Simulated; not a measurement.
Single-point calculation of BaTiO3

The run: single-point calculation of BaTiO3 (P4mm, 5 atoms in the cell). Method and program: DFT PBE, scalar-relativistic, plane waves, PAW, spin-polarised.

The structure derives from a Materials Project entry. Figures and captions count atoms from 1; the log counts them from 0 in places.

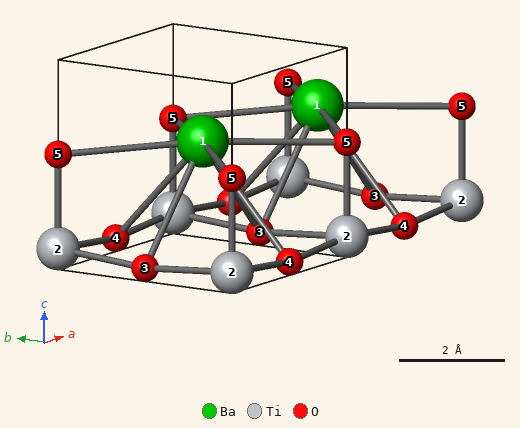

Fig. 1: The structure as given in the input (ball-and-stick view of the cell of the calculation, repeated 2 × 1 × 1, seen at an oblique angle; atoms are numbered from 1 in the order of the input).

## Input file
```yaml
crystal:
  lattice:
    - [3.99037921, 0.0, 0.0]
    - [0.0, 3.99037921, 0.0]
    - [0.0, 0.0, 4.10265539]
  atoms:
    - { symbol: Ba, position: [0.5, 0.5, 0.58254146] }
    - { symbol: Ti, position: [0.0, 0.0, 0.1000427], spin: 1.0 }
    - { symbol: O, position: [0.0, 0.5, 0.06422054] }
    - { symbol: O, position: [0.5, 0.0, 0.06422054] }
    - { symbol: O, position: [0.0, 0.0, 0.54897175] }
basis:
  ecutwfc: 420
kpoints:
  mp_grid: { grid: [4, 4, 4] }
hamiltonian:
  xc: pbe
scf:
  occupations: { method: gaussian, width: 0.1 }
  lower_state_search: "off"
output:
  forces: true
  stress: true
  eigenvalues: true
  populations: true
magnetization:
  spin_polarized: true
```

Command:
```bash
dft run input.yaml --threads 1 --pin off --max-ram 2560MiB --backend cpu --events-out ev --progress --plain --runs-dir out
```

## The program's output
```
Engine: dft, aarch64-unknown-linux-gnu
Pseudopotentials: kind: paw
Pseudopotential: Ba, paw, valence charge 10, recommended cutoff 420 eV (normal), Ba.paw
Pseudopotential: Ti, paw, valence charge 12, recommended cutoff 420 eV (normal), Ti.paw
Pseudopotential: O, paw, valence charge 6, recommended cutoff 420 eV (normal), O.paw
Functional definition: PBE
  parameter kappa = 0.804
  parameter beta = 0.06672455060314922
  exchange = pbe_x(kappa = kappa, mu = beta*pi^2/3)
  correlation = pbe_c(beta = beta)
Crystal: 5 atoms, lattice volume = 65.327 Å³
Basis set: ecut = 420 eV, 1293 PW (Γ), exchange–correlation on 54×54×60 points (8 copies of the dense FFT grid, shifted against one another)
Bands: 26, of which v1, the nominal top of the filled ones, is band 20 counted from 1 (19 counted from 0)
Symmetry: 8 space group operations
Space group: P4mm (ITA 99), of the structure as read, at distance tolerance 4.0e-5 Å
Magnetic group: BNS 99.163 (UNI 823), of the structure as read, at distance tolerance 4.0e-5 Å
k-points: 18 of 64 (time reversal used)
Non-local potential: Ba, projectors of the file, l = 0: 3, l = 1: 2, l = 2: 2, l = 3: 2
Non-local potential: Ti, projectors of the file, l = 0: 3, l = 1: 2, l = 2: 3, l = 3: 1
Non-local potential: O, projectors of the file, l = 0: 2, l = 1: 2, l = 2: 1
PAW form: soft (Blöchl's): semilocal exchange-correlation on the pseudo side does not see the compensation charge
PAW one-centre angular grid: Ba, 194 points (default); XC on 64 Gauss nodes
PAW one-centre angular grid: Ti, 590 points (default); XC on 64 Gauss nodes
PAW one-centre angular grid: O, 110 points (default); XC on 64 Gauss nodes
Initial density: superposition of atomic densities (chi_scale 0.1, normalization cell, long waves kept (reshape's long-wave potential 0.00 eV rms))
Starting moments: Σ|m| = 1 μB on 1 of 5 sites
Initial wavefunctions: pseudopotential atomic-orbital guess
Functional: x = pbe(κ = 0.804, μ = 0.2195149727645171), c = pbe(β = 0.06672455060314922)
SCF iter   1: F=—  HF=-10159.753422 eV  |F-HF|=—  |Δ(HF+E_count)|=         —  Δρ=4.73e-2 (↑4.73e-2 ↓3.05e-2)  dr2=1.78e0  dr2_m=5.80e-1  M=0.000 μB ∫|m|=0.230 μB  β_m=0.30  ethr=3.10e-3  ⟨swp⟩=6.9  Hψ=4908  notcnv=0
preconditioner: auto → Resta (q_TF=auto, 2.514 Å⁻¹)  ε∞=5.5  [insulator: Δε(μ)=1.924 eV  Ē_g=11.859 eV  σ=0.100 eV  W_gap=1.00  n_scr=18 (ndim 8)  ℏωp=25.2 eV  f_vac=0.000  D(μ)=0.00/eV (n_scr^D=0)  ε∞_Penn≈5.5]
spin=Collinear: Resta preconditioning applied to the charge; magnetization (m = ρ↑ − ρ↓) channel mixes plain (no charge-response kernel on spin).
SCF iter   2: F=—  HF=-10159.630529 eV  |F-HF|=—  |Δ(HF+E_count)|=   1.23e-1  Δρ=3.15e-2 (↑3.15e-2 ↓2.43e-2)  dr2=8.38e-1  dr2_m=2.99e-1  M=0.000 μB ∫|m|=0.199 μB  β_m=0.30  ethr=3.10e-3  ⟨swp⟩=2.1  Hψ=1375  notcnv=0  defer=68
SCF iter   3: F=—  HF=-10159.554581 eV  |F-HF|=—  |Δ(HF+E_count)|=   7.59e-2  Δρ=1.99e-2 (↑1.37e-2 ↓1.99e-2)  dr2=8.81e-2  dr2_m=1.53e-1  M=0.000 μB ∫|m|=0.177 μB  β_m=0.30  ethr=2.10e-3  ⟨swp⟩=3.1  Hψ=1848  notcnv=0  defer=68
SCF iter   4: F=—  HF=-10159.571937 eV  |F-HF|=—  |Δ(HF+E_count)|=   1.74e-2  Δρ=1.25e-2 (↑1.25e-2 ↓1.21e-2)  dr2=1.77e-2  dr2_m=8.53e-2  M=0.000 μB ∫|m|=0.136 μB  β_m=0.30  ethr=2.20e-4  ⟨swp⟩=2.0  Hψ=1704  notcnv=0  defer=68
SCF iter   5: F=—  HF=-10159.586008 eV  |F-HF|=—  |Δ(HF+E_count)|=   1.41e-2  Δρ=9.91e-3 (↑7.83e-3 ↓9.91e-3)  dr2=6.15e-3  dr2_m=4.62e-2  M=0.000 μB ∫|m|=0.112 μB  β_m=0.30  ethr=4.43e-5  ⟨swp⟩=2.4  Hψ=1562  notcnv=0  defer=68
SCF iter   6: F=—  HF=-10159.593428 eV  |F-HF|=—  |Δ(HF+E_count)|=   7.42e-3  Δρ=6.76e-3 (↑6.76e-3 ↓6.48e-3)  dr2=7.12e-4  dr2_m=2.59e-2  M=0.000 μB ∫|m|=0.088 μB  β_m=0.30  ethr=1.54e-5  ⟨swp⟩=2.1  Hψ=1659  notcnv=0  defer=66
SCF iter   7: F=—  HF=-10159.598140 eV  |F-HF|=—  |Δ(HF+E_count)|=   4.71e-3  Δρ=5.03e-3 (↑4.80e-3 ↓5.03e-3)  dr2=7.16e-5  dr2_m=1.45e-2  M=0.000 μB ∫|m|=0.071 μB  β_m=0.30  ethr=1.78e-6  ⟨swp⟩=2.0  Hψ=1575  notcnv=0  defer=65
Mixer restart at iter 7: flushing history
spin-set hold released at iteration 7 (site moments contracting): the magnetisation degrees of freedom join the quasi-Newton model from the next iteration; the mixer history was flushed
SCF iter   8: F=—  HF=-10159.600322 eV  |F-HF|=—  |Δ(HF+E_count)|=   2.18e-3  Δρ=3.71e-3 (↑3.71e-3 ↓3.69e-3)  dr2=1.07e-5  dr2_m=8.18e-3  M=0.000 μB ∫|m|=0.057 μB  β_m=0.65  ethr=1.79e-7  ⟨swp⟩=2.1  Hψ=1435  notcnv=0  defer=65
SCF iter   9: F=—  HF=-10159.603478 eV  |F-HF|=—  |Δ(HF+E_count)|=   3.16e-3  Δρ=8.84e-4 (↑2.71e-4 ↓8.84e-4)  dr2=7.85e-4  dr2_m=8.24e-5  M=0.000 μB ∫|m|=0.010 μB  β_m=0.56  ethr=2.67e-8  ⟨swp⟩=3.1  Hψ=2191  notcnv=0  defer=64
SCF iter  10: F=—  HF=-10159.603363 eV  |F-HF|=—  |Δ(HF+E_count)|=   1.15e-4  Δρ=3.54e-4 (↑3.54e-4 ↓2.49e-4)  dr2=1.20e-5  dr2_m=5.34e-5  M=0.000 μB ∫|m|=0.008 μB  β_m=0.78  ethr=2.67e-8  ⟨swp⟩=3.1  Hψ=1944  notcnv=0  defer=63
SCF iter  11: F=—  HF=-10159.602746 eV  |F-HF|=—  |Δ(HF+E_count)|=   6.17e-4  Δρ=9.92e-5 (↑7.94e-5 ↓9.92e-5)  dr2=4.05e-7  dr2_m=4.64e-6  M=0.000 μB ∫|m|=0.003 μB  β_m=0.89  ethr=2.67e-8  ⟨swp⟩=2.1  Hψ=1603  notcnv=0  defer=63
SCF iter  12: F=—  HF=-10159.602749 eV  |F-HF|=—  |Δ(HF+E_count)|=   3.12e-6  Δρ=1.93e-5 (↑1.93e-5 ↓1.46e-5)  dr2=4.75e-7  dr2_m=4.29e-8  M=0.000 μB ∫|m|=0.000 μB  β_m=0.77  ethr=2.50e-10  ⟨swp⟩=11.4  Hψ=5688  notcnv=0
iter 13 did not close the SCF: its close was put off for a magnetic moment that had not settled (scf_convergence_deferred on its scf_iter line)
SCF iter  13: F=-10159.602749 eV  HF=-10159.602749 eV  |F-HF|=5.05e-8  |Δ(HF+E_count)|=   7.52e-8  Δρ=6.11e-6 (↑5.66e-6 ↓6.11e-6)  dr2=6.05e-8  dr2_m=4.18e-9  M=0.000 μB ∫|m|=0.000 μB  β_m=0.68  ethr=2.50e-10  ⟨swp⟩=3.7  Hψ=3784  notcnv=0
iter 14 did not close the SCF: its close was put off for a magnetic moment that had not settled (scf_convergence_deferred on its scf_iter line)
SCF iter  14: F=-10159.602749 eV  HF=-10159.602749 eV  |F-HF|=9.31e-10  |Δ(HF+E_count)|=   7.63e-9  Δρ=1.59e-6 (↑1.00e-6 ↓1.59e-6)  dr2=5.34e-10  dr2_m=8.79e-10  M=0.000 μB ∫|m|=0.000 μB  β_m=0.75  ethr=1.51e-10  ⟨swp⟩=2.0  Hψ=2773  notcnv=0
iter 15 did not close the SCF: its close was put off for a magnetic moment that had not settled (scf_convergence_deferred on its scf_iter line)
SCF iter  15: F=-10159.602749 eV  HF=-10159.602749 eV  |F-HF|=4.37e-11  |Δ(HF+E_count)|=   1.27e-9  Δρ=3.47e-7 (↑3.47e-7 ↓3.29e-7)  dr2=7.23e-11  dr2_m=5.04e-11  M=0.000 μB ∫|m|=0.000 μB  β_m=0.85  ethr=1.34e-12  ⟨swp⟩=1.0  Hψ=2584  notcnv=0
SCF iter  16: F=-10159.602749 eV  HF=-10159.602749 eV  |F-HF|=5.46e-12  |Δ(HF+E_count)|=  8.91e-11  Δρ=5.38e-8 (↑5.38e-8 ↓4.11e-8)  dr2=5.19e-12  dr2_m=6.18e-13  M=0.000 μB ∫|m|=0.000 μB  ethr=1.00e-12  ⟨swp⟩=1.0  Hψ=2241  notcnv=0
WARN: the starting moments were not kept: the SCF closed with an absolute magnetisation of 7.5e-7 μB, where they sum to 1 μB in size (1 site). That is at most 0.1 of that sum. Measured as dr2_m measures the in/out step, that magnetisation stands 1.2e-13 eV from none, at or under the dr2_threshold of 1.0e-7 eV: it is no larger than a step whose dr2_m would equal this threshold. The system may hold no moment; this SCF shows only that its start led to no more than that. To try another start: raise the starting moments (crystal.atoms[].spin, magnetization.per_species, magnetization.initial_magnetization, or on a non-collinear deck that types none of these the spinor_matrix: blocks that start its atoms; where the total moment is fixed, keep their sum and leave initial_magnetization as it is; typed ones take the place of any that the run laid by itself, positive ones on a crystal's lanthanoids without a Hubbard term where scf.initial_density.shell_occupations: [] is typed) or, if the notice of its spin-set hold's release reads "site moments contracting" or "site moments show no strong build", lengthen the hold (scf.mixing.spin_hold: { on: { confirm: 4 } }). Each may lead to a state that holds a moment. A second SCF, from the converged charge density, with the starting moments and any scf.initial_density.shell_occupations laid on it anew, would have followed, and was not run: the deck does not ask for one (magnetization.retry_lost_moments is false, the default). To let it run, set magnetization.retry_lost_moments: true and run the deck again, where that key's refused combinations let it; where memory then withholds it, that run's warning says so.
SCF 1 converged in 16 iterations: F = -10159.602749 eV  dr2 = 5.19e-12
  greatest PAW one-centre occupation: 0.999 electrons in one spin orbital (limit 2), on the Ti atom at site 1 (counted from 0), in its partial waves of l = 0
```

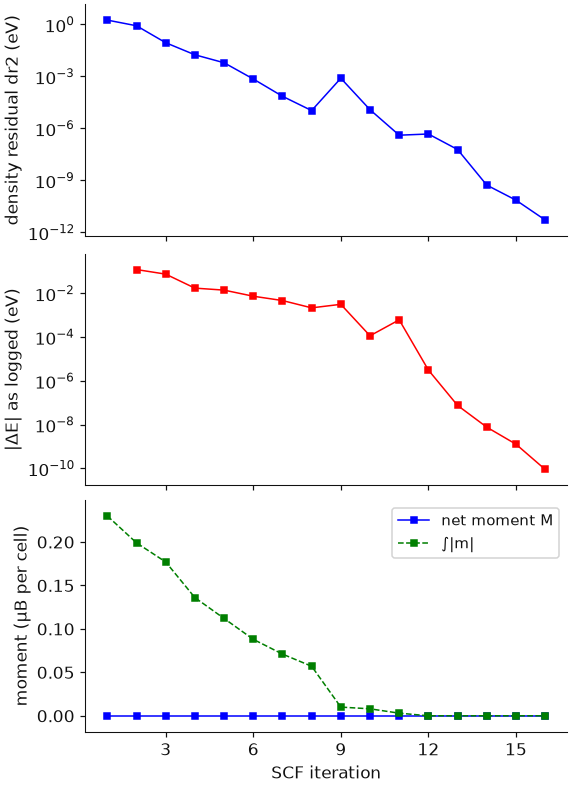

Fig. 2: Convergence of the self-consistent field: density residual dr2, size of the energy change and magnetic moment against the SCF iteration. The residual comes down, with one marked jump up, by a factor of about 70, at step 9. The net moment stays at 0.0 μB per cell, and ∫|m| falls to zero.

```
SCF converged after 16 iterations
Magnetization: 0.0000 μB (20.0000 up, 20.0000 down)
Absolute magnetization: 0.0000 μB (∫|ρ↑−ρ↓|, with the PAW one-centre terms)
Spin contamination: 0.0000 ħ² per cell (⟨S²⟩ above its minimum at these occupations)
Per-site moments (μB) at R_I (Å): [(6.262625540014269e-9, 1.1583836460937378), (-1.503152819346431e-7, 0.7597429895179076), (1.262511268682295e-7, 0.8252454585835495), (1.2625112684647533e-7, 0.8252454585835495), (6.962550741566256e-9, 0.7597429895179076)]
Free energy (F): -10159.602749 eV
Harris-Foulkes:  -10159.602749 eV  (|F-HF|=5.46e-12)
Internal energy: -10159.602749 eV  (E = F + TS)
E sigma→0 (E₀):  -10159.602749 eV
Fermi energy:    11.093634 eV
--- Per-component energies (eV) ---
  E_band       = -150.045043
  E_kinetic    = 969.588004
  E_local      = -2136.114320  (includes V_loc(G=0)·N_el)
  E_nonlocal   = 203.665864
  E_hartree    = 833.881569
  E_xc         = -491.263854
  E_vxc        = -545.843550  (∫ρ·V_xc dr)
  E_paw        = -6744.619691  (= ΣΔE_a)
  E_vpaw       = -309.111591  (= ΣTr[D̂ρ^β])
  E_aug_tail   = 0.007448  (compensation charges beyond the density's cutoff)
  E_ewald      = -2794.747770
  E_smearing   = -0.000000  (= −TS)
  E_closure    = -0.000000  (closes the sum)
  Σ components = -10159.602749   (vs F -10159.602749, Δ=0.00e0)
--- Forces (eV/Å), atoms counted from 1 ---
  atom   1  Ba    -0.00000000     0.00000000     0.03665791
  atom   2  Ti     0.00000000     0.00000000     0.17981032
  atom   3  O     -0.00000000     0.00000000    -0.07266219
  atom   4  O      0.00000000     0.00000000    -0.07266219
  atom   5  O      0.00000000     0.00000000    -0.07115688
  max |Σ_I F_I| component: 1.30e-5 eV/Å
--- Stress (GPa, compression-positive) ---
        1.379953       0.000000      -0.000000
        0.000000       1.379953       0.000000
       -0.000000       0.000000       1.549702
  P = ⅓ Tr σ = 1.4365 GPa (14.365 kbar)
--- Band table (eV; the first three rows and the last of 36) ---
  k-point 0 ↑: bands = ["-46.3587", "-22.6582", "-22.5768", "-22.5768", "-14.6756", "-6.7516", "-6.1371", "-6.0362", "0.1111", "0.1582", "0.1582", "7.7502", "7.8201", "7.8201", "8.7007", "8.7007", "8.9301", "9.6042", "9.7512", "9.7512", "12.0110", "12.4217", "12.4217", "14.2242", "14.3709", "15.0126"]
  k-point 1 ↑: bands = ["-46.3585", "-22.6775", "-22.5761", "-22.5761", "-14.6281", "-6.8035", "-6.0907", "-6.0231", "0.2229", "0.2229", "0.3365", "6.9337", "7.6455", "7.6455", "8.3442", "8.3442", "8.5647", "8.7959", "9.6152", "9.6152", "12.0660", "13.0808", "13.0808", "14.2210", "15.3992", "15.9066"]
  k-point 2 ↑: bands = ["-46.3582", "-22.6968", "-22.5753", "-22.5753", "-14.5796", "-6.9309", "-6.0100", "-5.9490", "0.2903", "0.2903", "0.5597", "6.1832", "7.4047", "7.4047", "8.1427", "8.1427", "8.2099", "8.2541", "9.4820", "9.4820", "12.1231", "13.6873", "13.6873", "14.2210", "16.1482", "16.8895"]
  k-point 17 ↓: bands = ["-46.3564", "-22.6906", "-22.6245", "-22.6245", "-14.4315", "-6.0159", "-5.8144", "-5.8144", "-0.5740", "-0.5740", "-0.4465", "5.7128", "6.3674", "6.4021", "7.6359", "7.6936", "7.6936", "9.9065", "9.9065", "10.1760", "14.2902", "14.2902", "14.3464", "16.5267", "16.7944", "16.7944"]
--- Löwdin populations: 5 sites ---
  site symbol       q [e]    m [muB]
     0     Ba      8.2285     0.0000
     1     Ti     10.7963    -0.0000
     2      O      6.8834     0.0000
     3      O      6.8834     0.0000
     4      O      6.8537     0.0000
  spilling = 0.008870 (of n_electrons = 40.000000)
```

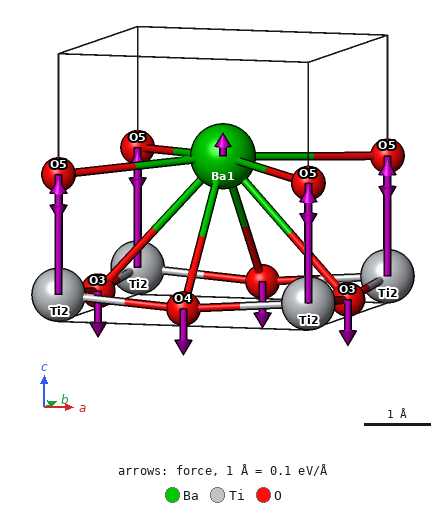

Fig. 3: Forces on the atoms as pink arrows (ball-and-stick view of the cell of the calculation, seen slightly off an axis; atoms are numbered from 1 in the order of the input). The largest act on Ti2 (0.18 eV/Å); all 3 O atoms (0.07 eV/Å). The geometry is not a stationary point of this energy.

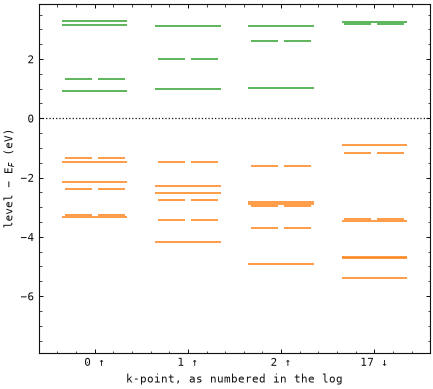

Fig. 4: Kohn–Sham levels near the Fermi level (dotted) at the few k-points that the log prints; levels within 0.02 eV of each other stand side by side. Among these points the highest filled and lowest empty levels are 1.83 eV apart, which is the gap on the mesh.

## Summary

```csv
quantity,value
outcome,converged
space group (tolerance 0.01 Å),P4mm (99)
electrons treated,40
free energy,−10159.6027 eV
Fermi energy,11.094 eV
gap on the k-point mesh,1.83 eV
net moment of the cell,0.00 μB
integrated absolute moment,0.00 μB
pressure,1.44 GPa
largest force (length of the vector),0.180 eV/Å
hardware,"1 thread of Arm Neoverse V2, 128 GiB of memory available, shared host"
wall time,12 s
peak memory,0.33 GiB
```

## Remarks

Warnings of the run: some starting moments were not kept.
